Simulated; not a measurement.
Single-point calculation of Pt

- system: Pt (Fm-3m, 1 atom in the cell)
- method: DFT r2SCAN, scalar-relativistic, plane waves, PAW, no spin polarisation

The structure derives from an entry of the Crystallography Open Database. It belongs to a series of runs on one base structure; here: bulk in the cell of the (1 0 0) plane.

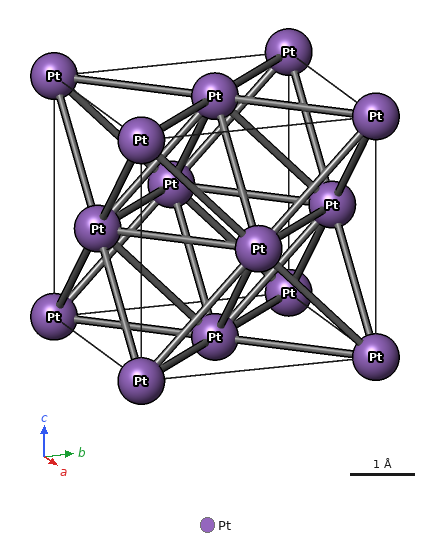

Figure 1. The structure as given in the input (ball-and-stick view of the cell 4 times as large as that of the calculation, set on its symmetry axes, seen slightly off an axis). An atom can appear more than once, as a periodic image.

**Summary**

- outcome: converged
- space group (tolerance 0.01 Å): Fm-3m (225)
- electrons treated: 18
- free energy: −12536.7931 eV
- Fermi energy: 22.705 eV
- gap on the k-point mesh: none (metallic)
- pressure: 0.07 GPa
- largest force (length of the vector): under 0.001 eV/Å
- hardware: 2 threads of Intel Xeon (Sapphire Rapids), 192 GiB of memory available, shared host
- wall time: 6.1 s (CPU time 11 s)
- peak memory: 0.53 GiB

**Remarks**

Warnings of the run: the k-point mesh lowers the symmetry that the run can use. Spin–orbit coupling is left out, which matters for Pt.

**The input**
```yaml
crystal:
  lattice:
    - [2.7861568204, 0.0, 0.0]
    - [0.0, 2.7861568204, 0.0]
    - [1.3930784102, 1.3930784102, 1.9701103811]
  atoms:
    - { symbol: Pt, position: [0.0, 0.0, 0.0] }
basis:
  ecutwfc: 500
kpoints:
  mp_grid: { grid: [12, 12, 17] }
hamiltonian:
  xc: r2scan
scf:
  occupations: { method: gaussian, width: 0.1 }
output:
  forces: true
  stress: true
  eigenvalues: true
```

Launched with:
```bash
dft run input.yaml --threads 2 --pin off --max-ram 5120MiB --backend cpu --events-out ev --progress --plain --runs-dir out
```

**Log**
```
Warning: crystal.symmetry: narrowed to the stabiliser of the k-point mesh — unitary ops 48 → 4; excluded 44 operations that carry a point of the 12×12×17 mesh (shift [0, 0, 0]) off the mesh (the run samples exactly the mesh kpoints.mp_grid names, as under crystal.symmetry.detect: false, and its converged state has the mesh's symmetry, not the crystal's; ε∞, the Born charges and the force constants of a linear response (`dielectric:` by the response, `phonons.method: dfpt`) are averaged over those of the crystal's operations that the state keeps within a tolerance, where `mesh_tensors`, `unaveraged_element` or `gamma_mean_max_change_ev_ang2` stands beside them; a row that `dielectric.field_direction` solves alone is averaged likewise, with nothing beside; a Γ-centred mesh of equal divisions is mapped onto itself by every operation and keeps the whole group, as does a half-shifted one under kpoints.further_shifts: images)
Engine: dft, x86_64-unknown-linux-gnu
Pseudopotentials: kind: paw
Pseudopotential: Pt, paw, valence charge 18, recommended cutoff 500 eV (meta_gga), Pt.paw
Functional definition: r2SCAN
  parameter k0 = 0.174
  parameter k1 = 0.065
  parameter a1 = 4.9479
  exchange = r2scan_x(k0 = k0, k1 = k1, a1 = a1)
  correlation = r2scan_c
Crystal: 1 atoms, lattice volume = 15.293 Å³
Basis set: ecut = 500 eV, 387 PW (Γ), exchange–correlation on 96×96×96 points (64 copies of the dense FFT grid, shifted against one another)
Bands: 13, of which v1, the nominal top of the filled ones, is band 9 counted from 1 (8 counted from 0)
Symmetry: 4 space group operations
k-points: 667 of 2448
Non-local potential: Pt, projectors of the file, l = 0: 3, l = 1: 2, l = 2: 2, l = 3: 1
PAW form: soft (Blöchl's): semilocal exchange-correlation on the pseudo side does not see the compensation charge
PAW frozen core: Pt, regenerated for the run's functional (the file was generated under x = pbe(κ = 0.804, μ = 0.2195149727645171), c = pbe(β = 0.06672455060314922))
PAW one-centre angular grid: Pt, 590 points (default); XC on 160 Gauss nodes
Initial density: superposition of atomic densities (neutral atoms: chi_scale 0, normalization atom), corrected by the library's trained network
Initial wavefunctions: pseudopotential atomic-orbital guess
Functional: x = r2scan, c = r2scan; τ floored in thin density (d = 2e-4 eV/Å³)
SCF iter   1: F=—  HF=-12536.788714 eV  |F-HF|=—  |Δ(HF+E_count)|=         —  Δρ=1.42e-2  dr2=2.34e-2  dr2_τ=1.12e-2  ethr=1.77e-3  ⟨swp⟩=5.0  Hψ=47360  notcnv=0
preconditioner: auto → none  [metal: Δε(μ)=0.002 eV  Ē_g=14.751 eV  σ=0.100 eV  W_gap=0.01  n_scr=8 (ndim 8)  ℏωp=30.0 eV  f_vac=0.000  D(μ)=2.08/eV (n_scr^D=26)  sad-step TF]
SCF iter   2: F=—  HF=-12536.792663 eV  |F-HF|=—  |Δ(HF+E_count)|=   3.95e-3  Δρ=6.80e-3  dr2=4.47e-3  dr2_τ=6.85e-4  ethr=1.30e-4  ⟨swp⟩=2.0  Hψ=15276  notcnv=0
SCF iter   3: F=—  HF=-12536.793037 eV  |F-HF|=—  |Δ(HF+E_count)|=   3.74e-4  Δρ=1.22e-3  dr2=1.37e-4  dr2_τ=8.94e-6  ethr=2.48e-5  ⟨swp⟩=2.1  Hψ=11355  notcnv=0
SCF iter   4: F=—  HF=-12536.793092 eV  |F-HF|=—  |Δ(HF+E_count)|=   5.46e-5  Δρ=2.22e-4  dr2=5.99e-6  dr2_τ=7.15e-7  ethr=7.61e-7  ⟨swp⟩=2.0  Hψ=11864  notcnv=0
SCF iter   5: F=—  HF=-12536.793093 eV  |F-HF|=—  |Δ(HF+E_count)|=   6.80e-7  Δρ=4.44e-5  dr2=1.66e-7  dr2_τ=1.95e-8  ethr=3.33e-8  ⟨swp⟩=2.8  Hψ=14681  notcnv=0
SCF iter   6: F=-12536.793093 eV  HF=-12536.793093 eV  |F-HF|=1.64e-8  |Δ(HF+E_count)|=   7.68e-8  Δρ=2.02e-5  dr2=2.91e-8  dr2_τ=2.79e-9  ethr=5.56e-10  ⟨swp⟩=4.7  Hψ=33363  notcnv=0
SCF 1 converged in 6 iterations: F = -12536.793093 eV  dr2 = 2.91e-8
  greatest PAW one-centre occupation: 1.000 electrons in one spin orbital (limit 2), on the Pt atom at site 0 (counted from 0), in its partial waves of l = 0
SCF converged after 6 iterations
Free energy (F): -12536.793093 eV
Harris-Foulkes:  -12536.793093 eV  (|F-HF|=1.64e-8)
Internal energy: -12536.782887 eV  (E = F + TS)
E sigma→0 (E₀):  -12536.787990 eV
Entropy (-TS):   -0.010206 eV (-10.206 meV/atom)
Fermi energy:    22.705343 eV
--- Per-component energies (eV) ---
  E_band       = -153.491371
  E_kinetic    = 637.941109
  E_local      = -1484.397077  (includes V_loc(G=0)·N_el)
  E_nonlocal   = 202.063217
  E_hartree    = 552.318272
  E_xc         = -250.198283
  E_vxc        = -337.646283  (∫ρ·V_xc dr)
  E_paw        = -9479.886982  (= ΣΔE_a)
  E_vpaw       = -297.661851  (= ΣTr[D̂ρ^β])
  E_aug_tail   = 0.000152  (compensation charges beyond the density's cutoff)
  E_vtau       = 21.567421  (kinetic-family band-sum trace: ∫τ·v_τ [+ j·A + Jᵃ·Aᵃ] dr)
  E_ewald      = -2714.391800
  E_core_change = -0.231494  (= ΣΔE_core)
  E_smearing   = -0.010206  (= −TS)
  E_closure    = 0.000000  (closes the sum)
  Σ components = -12536.793093   (vs F -12536.793093, Δ=0.00e0)
--- Forces (eV/Å), atoms counted from 1 ---
  atom   1  Pt     0.00000000     0.00000000     0.00000000
  max |Σ_I F_I| component: 2.47e-32 eV/Å
--- Stress (GPa, compression-positive) ---
       -0.098259      -0.057201      -0.041334
       -0.057201      -0.098259      -0.041334
       -0.041334      -0.041334       0.408688
  P = ⅓ Tr σ = 0.0707 GPa (0.707 kbar)
--- Band table (eV; the first three rows and the last of 667) ---
  k-point 0: bands = ["-77.7931", "-31.1790", "-31.1784", "-31.1737", "12.3893", "18.8693", "18.8725", "18.8730", "20.9847", "20.9891", "38.0857", "43.1673", "43.1675"]
  k-point 1: bands = ["-77.7916", "-31.1899", "-31.1853", "-31.1846", "12.5816", "18.7446", "18.9710", "18.9715", "20.8527", "21.0348", "38.3787", "42.6637", "43.1980"]
  k-point 2: bands = ["-77.7870", "-31.2363", "-31.2031", "-31.2024", "13.1415", "18.4025", "19.2634", "19.2639", "20.4820", "21.1802", "39.2130", "41.8500", "43.1334"]
  k-point 666: bands = ["-77.7460", "-31.6363", "-31.3638", "-31.3568", "15.5988", "16.0211", "22.5950", "22.8509", "23.2158", "25.0885", "31.8187", "34.6260", "34.7312"]
```

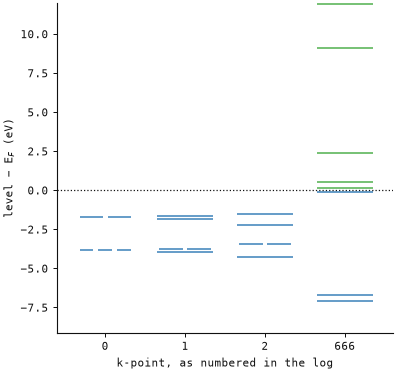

Figure 2. Kohn–Sham levels near the Fermi level (dotted) at the few k-points that the log prints; levels within 0.02 eV of each other stand side by side. The system is metallic on the full mesh.
